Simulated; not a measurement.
# BH3: a short trajectory

What does BH3 do in its first 40 fs at constant energy, with the temperature set to 500 K?

Method: revPBE/def2-SVP; program: unnamed code, Gaussian basis.

## Step 1: The geometry

The structure was relaxed beforehand with r2SCAN-D4/def2-TZVP.

4 atoms, charge 0, spin multiplicity 1.

Atoms are counted from 1 here; the program's logs count them from 0.

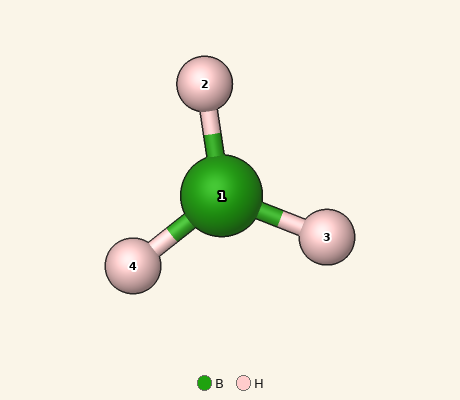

The structure; boron green, hydrogen pink; atoms are numbered from 1 in the order of the file.

## Step 2: The run

Contents of in.yaml:

```yaml
crystal:
  periodic: [false, false, false]
  atoms:
    - {symbol: B, position_ang: [-0.000006, 0.000002, 0.000043]}
    - {symbol: H, position_ang: [1.191638, -0.031167, 0.015154]}
    - {symbol: H, position_ang: [-0.568680, 1.047589, -0.019586]}
    - {symbol: H, position_ang: [-0.622963, -1.016425, 0.004389]}
basis:
  gaussian: {orbitals: def2-SVP}
hamiltonian: {xc: {name: revPBE}}
md: {timestep: 2 fs, n_steps: 20, ensemble: nve, temperature: 500, initial_velocities: maxwell_boltzmann, seed: 422}
scf: {omitted_lower_state_checks: [starts]}
```

Run with:

```sh
$ dft run in.yaml --threads 2 --pin off --events-out ev --progress --plain --max-ram 4352MiB
```

The program printed:

```text
Functional definition: revPBE
  name "revPBE"
  cite "Zhang & Yang, Phys. Rev. Lett. 80, 890 (1998) doi:10.1103/PhysRevLett.80.890"
  cite "Perdew, Burke & Ernzerhof, Phys. Rev. Lett. 77, 3865 (1996) doi:10.1103/PhysRevLett.77.3865"
  parameter kappa = 1.245
  parameter beta = 0.06672455060314922
  exchange = pbe_x(kappa = kappa, mu = beta*pi^2/3)
  correlation = pbe_c(beta = beta)
these checks for a lower state are left out or cut short: starts
328 factors; their error is unknown
mean field evaluation 1: about -722.0133 eV, gradient 1.4e1 eV
mean field evaluation 2: about -722.4628 eV, gradient 1.2e1 eV
mean field evaluation 4: about -723.0041 eV, gradient 2.6e-2 eV
mean field evaluation 8: about -722.9953 eV, gradient 4.3e-4 eV
mean field -722.99532542 eV, -26.5695881453 hartree, gradient 6.0e-6 eV, S^2 0.000000; 0 other end points of the search recorded, 0 dependent functions left out
the calculation of the forces begins
reference -722.99535744 eV, -26.5695893219 hartree; 4, 4 occupied and 25, 25 virtual orbitals, 328 factors
md step     0: t =     0.00 fs  T =   500.0 K  F+E_penalty+E_count = -722.99532542 eV  E_kin = 0.129260 eV  conserved = -722.86606542 eV  (18 SCF iters)
these checks for a lower state are left out or cut short: starts, cluster_reference, orbital_swaps, neighbouring_geometries, increment
328 factors; their error is unknown
mean field evaluation 16: about -722.9825 eV, gradient 4.0e-6 eV
mean field -722.98250188 eV, -26.5691168889 hartree, gradient 1.8e-5 eV, S^2 0.000000; 0 other end points of the search recorded, 0 dependent functions left out
the calculation of the forces begins
reference -722.98253421 eV, -26.5691180771 hartree; 4, 4 occupied and 25, 25 virtual orbitals, 328 factors
md step     1: t =     2.00 fs  T =   452.2 K  F+E_penalty+E_count = -722.98250188 eV  E_kin = 0.116902 eV  conserved = -722.86560013 eV  (22 SCF iters)
these checks for a lower state are left out or cut short: starts, cluster_reference, orbital_swaps, neighbouring_geometries, increment
328 factors; their error is unknown
mean field -722.90713998 eV, -26.5663473904 hartree, gradient 4.2e-6 eV, S^2 0.000000; 0 other end points of the search recorded, 0 dependent functions left out
the calculation of the forces begins
reference -722.90717252 eV, -26.5663485860 hartree; 4, 4 occupied and 25, 25 virtual orbitals, 328 factors
md step     2: t =     4.00 fs  T =   191.9 K  F+E_penalty+E_count = -722.90713998 eV  E_kin = 0.049621 eV  conserved = -722.85751883 eV  (23 SCF iters)
these checks for a lower state are left out or cut short: starts, cluster_reference, orbital_swaps, neighbouring_geometries, increment
328 factors; their error is unknown
mean field evaluation 32: about -722.8818 eV, gradient 5.0e-6 eV
mean field -722.88179684 eV, -26.5654160471 hartree, gradient 5.0e-6 eV, S^2 0.000000; 0 other end points of the search recorded, 0 dependent functions left out
the calculation of the forces begins
reference -722.88182937 eV, -26.5654172423 hartree; 4, 4 occupied and 25, 25 virtual orbitals, 328 factors
md step     3: t =     6.00 fs  T =    94.0 K  F+E_penalty+E_count = -722.88179684 eV  E_kin = 0.024294 eV  conserved = -722.85750236 eV  (23 SCF iters)
these checks for a lower state are left out or cut short: starts, cluster_reference, orbital_swaps, neighbouring_geometries, increment
328 factors; their error is unknown
mean field -722.90672981 eV, -26.5663323167 hartree, gradient 4.6e-6 eV, S^2 0.000000; 0 other end points of the search recorded, 0 dependent functions left out
the calculation of the forces begins
reference -722.90676216 eV, -26.5663335055 hartree; 4, 4 occupied and 25, 25 virtual orbitals, 328 factors
md step     4: t =     8.00 fs  T =   165.0 K  F+E_penalty+E_count = -722.90672981 eV  E_kin = 0.042658 eV  conserved = -722.86407149 eV  (23 SCF iters)
these checks for a lower state are left out or cut short: starts, cluster_reference, orbital_swaps, neighbouring_geometries, increment
328 factors; their error is unknown
mean field -722.90708327 eV, -26.5663453063 hartree, gradient 2.5e-5 eV, S^2 0.000000; 0 other end points of the search recorded, 0 dependent functions left out
the calculation of the forces begins
reference -722.90711545 eV, -26.5663464887 hartree; 4, 4 occupied and 25, 25 virtual orbitals, 328 factors
md step     5: t =    10.00 fs  T =   188.2 K  F+E_penalty+E_count = -722.90708327 eV  E_kin = 0.048646 eV  conserved = -722.85843711 eV  (22 SCF iters)
these checks for a lower state are left out or cut short: starts, cluster_reference, orbital_swaps, neighbouring_geometries, increment
328 factors; their error is unknown
mean field -722.94615380 eV, -26.5677811216 hartree, gradient 2.1e-5 eV, S^2 0.000000; 0 other end points of the search recorded, 0 dependent functions left out
the calculation of the forces begins
reference -722.94618592 eV, -26.5677823022 hartree; 4, 4 occupied and 25, 25 virtual orbitals, 328 factors
md step     6: t =    12.00 fs  T =   331.3 K  F+E_penalty+E_count = -722.94615380 eV  E_kin = 0.085650 eV  conserved = -722.86050359 eV  (20 SCF iters)
these checks for a lower state are left out or cut short: starts, cluster_reference, orbital_swaps, neighbouring_geometries, increment
328 factors; their error is unknown
mean field -722.99902711 eV, -26.5697241798 hartree, gradient 8.3e-5 eV, S^2 0.000000; 0 other end points of the search recorded, 0 dependent functions left out
the calculation of the forces begins
reference -722.99905925 eV, -26.5697253611 hartree; 4, 4 occupied and 25, 25 virtual orbitals, 328 factors
md step     7: t =    14.00 fs  T =   510.0 K  F+E_penalty+E_count = -722.99902711 eV  E_kin = 0.131838 eV  conserved = -722.86718877 eV  (19 SCF iters)
these checks for a lower state are left out or cut short: starts, cluster_reference, orbital_swaps, neighbouring_geometries, increment
328 factors; their error is unknown
mean field evaluation 64: about -722.9719 eV, gradient 9.0e-5 eV
mean field -722.97194970 eV, -26.5687291034 hartree, gradient 1.5e-5 eV, S^2 0.000000; 0 other end points of the search recorded, 0 dependent functions left out
the calculation of the forces begins
reference -722.97198190 eV, -26.5687302869 hartree; 4, 4 occupied and 25, 25 virtual orbitals, 328 factors
md step     8: t =    16.00 fs  T =   419.5 K  F+E_penalty+E_count = -722.97194970 eV  E_kin = 0.108454 eV  conserved = -722.86349608 eV  (21 SCF iters)
these checks for a lower state are left out or cut short: starts, cluster_reference, orbital_swaps, neighbouring_geometries, increment
328 factors; their error is unknown
mean field -722.91447169 eV, -26.5666168254 hartree, gradient 2.6e-5 eV, S^2 0.000000; 0 other end points of the search recorded, 0 dependent functions left out
the calculation of the forces begins
reference -722.91450394 eV, -26.5666180106 hartree; 4, 4 occupied and 25, 25 virtual orbitals, 328 factors
md step     9: t =    18.00 fs  T =   221.2 K  F+E_penalty+E_count = -722.91447169 eV  E_kin = 0.057184 eV  conserved = -722.85728812 eV  (22 SCF iters)
these checks for a lower state are left out or cut short: starts, cluster_reference, orbital_swaps, neighbouring_geometries, increment
328 factors; their error is unknown
mean field -722.90983570 eV, -26.5664464562 hartree, gradient 5.0e-6 eV, S^2 0.000000; 0 other end points of the search recorded, 0 dependent functions left out
the calculation of the forces begins
reference -722.90986783 eV, -26.5664476369 hartree; 4, 4 occupied and 25, 25 virtual orbitals, 328 factors
md step    10: t =    20.00 fs  T =   186.2 K  F+E_penalty+E_count = -722.90983570 eV  E_kin = 0.048128 eV  conserved = -722.86170814 eV  (22 SCF iters)
these checks for a lower state are left out or cut short: starts, cluster_reference, orbital_swaps, neighbouring_geometries, increment
328 factors; their error is unknown
mean field -722.90483866 eV, -26.5662628181 hartree, gradient 4.5e-6 eV, S^2 0.000000; 0 other end points of the search recorded, 0 dependent functions left out
the calculation of the forces begins
reference -722.90487056 eV, -26.5662639904 hartree; 4, 4 occupied and 25, 25 virtual orbitals, 328 factors
md step    11: t =    22.00 fs  T =   161.2 K  F+E_penalty+E_count = -722.90483866 eV  E_kin = 0.041675 eV  conserved = -722.86316378 eV  (23 SCF iters)
these checks for a lower state are left out or cut short: starts, cluster_reference, orbital_swaps, neighbouring_geometries, increment
328 factors; their error is unknown
mean field -722.88662988 eV, -26.5655936578 hartree, gradient 3.6e-6 eV, S^2 0.000000; 0 other end points of the search recorded, 0 dependent functions left out
the calculation of the forces begins
reference -722.88666166 eV, -26.5655948257 hartree; 4, 4 occupied and 25, 25 virtual orbitals, 328 factors
md step    12: t =    24.00 fs  T =   114.7 K  F+E_penalty+E_count = -722.88662988 eV  E_kin = 0.029660 eV  conserved = -722.85697004 eV  (23 SCF iters)
these checks for a lower state are left out or cut short: starts, cluster_reference, orbital_swaps, neighbouring_geometries, increment
328 factors; their error is unknown
mean field evaluation 96: about -722.9451 eV, gradient 2.7e-3 eV
mean field -722.93607929 eV, -26.5674108902 hartree, gradient 2.4e-5 eV, S^2 0.000000; 0 other end points of the search recorded, 0 dependent functions left out
the calculation of the forces begins
reference -722.93611120 eV, -26.5674120629 hartree; 4, 4 occupied and 25, 25 virtual orbitals, 328 factors
md step    13: t =    26.00 fs  T =   290.2 K  F+E_penalty+E_count = -722.93607929 eV  E_kin = 0.075024 eV  conserved = -722.86105502 eV  (22 SCF iters)
these checks for a lower state are left out or cut short: starts, cluster_reference, orbital_swaps, neighbouring_geometries, increment
328 factors; their error is unknown
mean field -722.99153304 eV, -26.5694487780 hartree, gradient 2.2e-5 eV, S^2 0.000000; 0 other end points of the search recorded, 0 dependent functions left out
the calculation of the forces begins
reference -722.99156520 eV, -26.5694499598 hartree; 4, 4 occupied and 25, 25 virtual orbitals, 328 factors
md step    14: t =    28.00 fs  T =   476.1 K  F+E_penalty+E_count = -722.99153304 eV  E_kin = 0.123091 eV  conserved = -722.86844193 eV  (20 SCF iters)
these checks for a lower state are left out or cut short: starts, cluster_reference, orbital_swaps, neighbouring_geometries, increment
328 factors; their error is unknown
mean field -722.95842700 eV, -26.5682321533 hartree, gradient 8.3e-5 eV, S^2 0.000000; 0 other end points of the search recorded, 0 dependent functions left out
the calculation of the forces begins
reference -722.95845933 eV, -26.5682333414 hartree; 4, 4 occupied and 25, 25 virtual orbitals, 328 factors
md step    15: t =    30.00 fs  T =   377.5 K  F+E_penalty+E_count = -722.95842700 eV  E_kin = 0.097586 eV  conserved = -722.86084094 eV  (20 SCF iters)
these checks for a lower state are left out or cut short: starts, cluster_reference, orbital_swaps, neighbouring_geometries, increment
328 factors; their error is unknown
mean field -722.93027371 eV, -26.5671975390 hartree, gradient 2.0e-5 eV, S^2 0.000000; 0 other end points of the search recorded, 0 dependent functions left out
the calculation of the forces begins
reference -722.93030609 eV, -26.5671987289 hartree; 4, 4 occupied and 25, 25 virtual orbitals, 328 factors
these checks for a lower state are left out or cut short: starts
328 factors; their error is unknown
mean field -722.93027371 eV, -26.5671975390 hartree, gradient 2.0e-5 eV, S^2 0.000000; 0 other end points of the search recorded, 0 dependent functions left out
the calculation of the forces begins
reference -722.93030609 eV, -26.5671987289 hartree; 4, 4 occupied and 25, 25 virtual orbitals, 328 factors
md step    16: t =    32.00 fs  T =   277.1 K  F+E_penalty+E_count = -722.93027371 eV  E_kin = 0.071625 eV  conserved = -722.85864885 eV  (9 SCF iters)
these checks for a lower state are left out or cut short: starts, cluster_reference, orbital_swaps, neighbouring_geometries, increment
328 factors; their error is unknown
mean field evaluation 128: about -722.9406 eV, gradient 2.5e-5 eV
mean field -722.94062662 eV, -26.5675780017 hartree, gradient 2.5e-5 eV, S^2 0.000000; 0 other end points of the search recorded, 0 dependent functions left out
the calculation of the forces begins
reference -722.94065894 eV, -26.5675791893 hartree; 4, 4 occupied and 25, 25 virtual orbitals, 328 factors
md step    17: t =    34.00 fs  T =   292.8 K  F+E_penalty+E_count = -722.94062662 eV  E_kin = 0.075696 eV  conserved = -722.86493084 eV  (22 SCF iters)
these checks for a lower state are left out or cut short: starts, cluster_reference, orbital_swaps, neighbouring_geometries, increment
328 factors; their error is unknown
mean field -722.90762127 eV, -26.5663650773 hartree, gradient 2.7e-5 eV, S^2 0.000000; 0 other end points of the search recorded, 0 dependent functions left out
the calculation of the forces begins
reference -722.90765350 eV, -26.5663662618 hartree; 4, 4 occupied and 25, 25 virtual orbitals, 328 factors
md step    18: t =    36.00 fs  T =   170.4 K  F+E_penalty+E_count = -722.90762127 eV  E_kin = 0.044041 eV  conserved = -722.86358000 eV  (22 SCF iters)
these checks for a lower state are left out or cut short: starts, cluster_reference, orbital_swaps, neighbouring_geometries, increment
328 factors; their error is unknown
mean field -722.86624397 eV, -26.5648444894 hartree, gradient 2.7e-5 eV, S^2 0.000000; 0 other end points of the search recorded, 0 dependent functions left out
the calculation of the forces begins
reference -722.86627621 eV, -26.5648456743 hartree; 4, 4 occupied and 25, 25 virtual orbitals, 328 factors
md step    19: t =    38.00 fs  T =    52.5 K  F+E_penalty+E_count = -722.86624397 eV  E_kin = 0.013582 eV  conserved = -722.85266234 eV  (22 SCF iters)
these checks for a lower state are left out or cut short: starts, cluster_reference, orbital_swaps, neighbouring_geometries, increment
328 factors; their error is unknown
mean field -722.94054801 eV, -26.5675751128 hartree, gradient 2.6e-5 eV, S^2 0.000000; 0 other end points of the search recorded, 0 dependent functions left out
the calculation of the forces begins
reference -722.94058031 eV, -26.5675762998 hartree; 4, 4 occupied and 25, 25 virtual orbitals, 328 factors
these checks for a lower state are left out or cut short: starts
328 factors; their error is unknown
mean field -722.94054801 eV, -26.5675751128 hartree, gradient 2.5e-5 eV, S^2 0.000000; 0 other end points of the search recorded, 0 dependent functions left out
the calculation of the forces begins
reference -722.94058031 eV, -26.5675762998 hartree; 4, 4 occupied and 25, 25 virtual orbitals, 328 factors
md step    20: t =    40.00 fs  T =   287.8 K  F+E_penalty+E_count = -722.94054801 eV  E_kin = 0.074412 eV  conserved = -722.86613604 eV  (9 SCF iters)
Total energy: -722.94058031 eV, -26.5675762998 hartree
Atom 0 at     0.005008     0.001644    -0.016839 Å, force     0.578967    -0.057085     0.794693 eV/Å
Atom 1 at     1.227796    -0.048163     0.085792 Å, force    -0.304077     0.086062    -0.301515 eV/Å
Atom 2 at    -0.623079     1.009733     0.036134 Å, force    -0.066991     0.764195    -0.256242 eV/Å
Atom 3 at    -0.658495    -0.979186     0.059081 Å, force    -0.207899    -0.793172    -0.236935 eV/Å
Dipole moment:    -0.002068     0.000960    -0.033981 e Å
Checks for a lower state left out: starts
```

It took 4.2 s on 2 threads of Intel Xeon Platinum 8259CL at 2.50GHz, shared host.

## Step 3: Frames and traces

Every 1 steps, with energies from the start:

```csv
time (fs),T (K),potential (meV),conserved (meV),B1–H2 (Å)
0.0,500,0.0,0.00,1.192
2.0,452,12.8,0.47,1.249
4.0,192,88.2,8.55,1.276
6.0,94,113.5,8.56,1.255
8.0,165,88.6,1.99,1.201
10.0,188,88.2,7.63,1.161
12.0,331,49.2,5.56,1.179
14.0,510,-3.7,-1.12,1.232
16.0,420,23.4,2.57,1.269
18.0,221,80.9,8.78,1.265
20.0,186,85.5,4.36,1.223
22.0,161,90.5,2.90,1.179
24.0,115,108.7,9.10,1.174
26.0,290,59.2,5.01,1.212
28.0,476,3.8,-2.38,1.252
30.0,377,36.9,5.22,1.262
32.0,277,65.1,7.42,1.235
34.0,293,54.7,1.13,1.195
36.0,170,87.7,2.49,1.177
38.0,53,129.1,13.40,1.196
40.0,288,54.8,-0.07,1.228
```

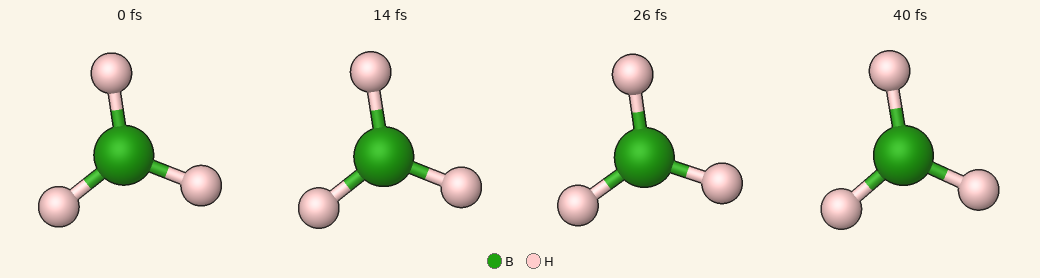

Four frames; sticks are those of the first frame.

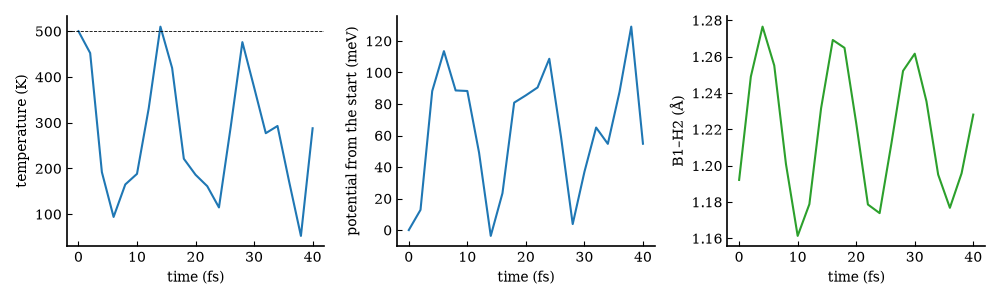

Temperature (the set value dashed), potential energy and the bond that swings most.

Positions (Å) and forces (eV/Å) at 40.0 fs:

```xyz
4

B     0.005    0.002   -0.017    0.579   -0.057    0.795
H     1.228   -0.048    0.086   -0.304    0.086   -0.302
H    -0.623    1.010    0.036   -0.067    0.764   -0.256
H    -0.658   -0.979    0.059   -0.208   -0.793   -0.237
```

## Step 4: Summary of results

| quantity | value |
| --- | --- |
| length | 20 steps of 2.0 fs |
| temperature, first and last frame | 500, 288 K |
| temperature, second half | mean 244 K, from 53 to 476 K |
| swing of the potential | 133 meV |
| largest change of the conserved energy | 13.40 meV |
| range of B1–H2 | 1.161 to 1.276 Å |

The temperature starts at 500 K and ranges from 53 to 510 K; in so small a system it swings widely. The conserved energy moves by 13.40 meV, 10.1 % of the potential's swing: the step is long for the fastest motion. B1–H2 swings most, by 0.12 Å; no bond breaks. A run of 40 fs gives no averages.
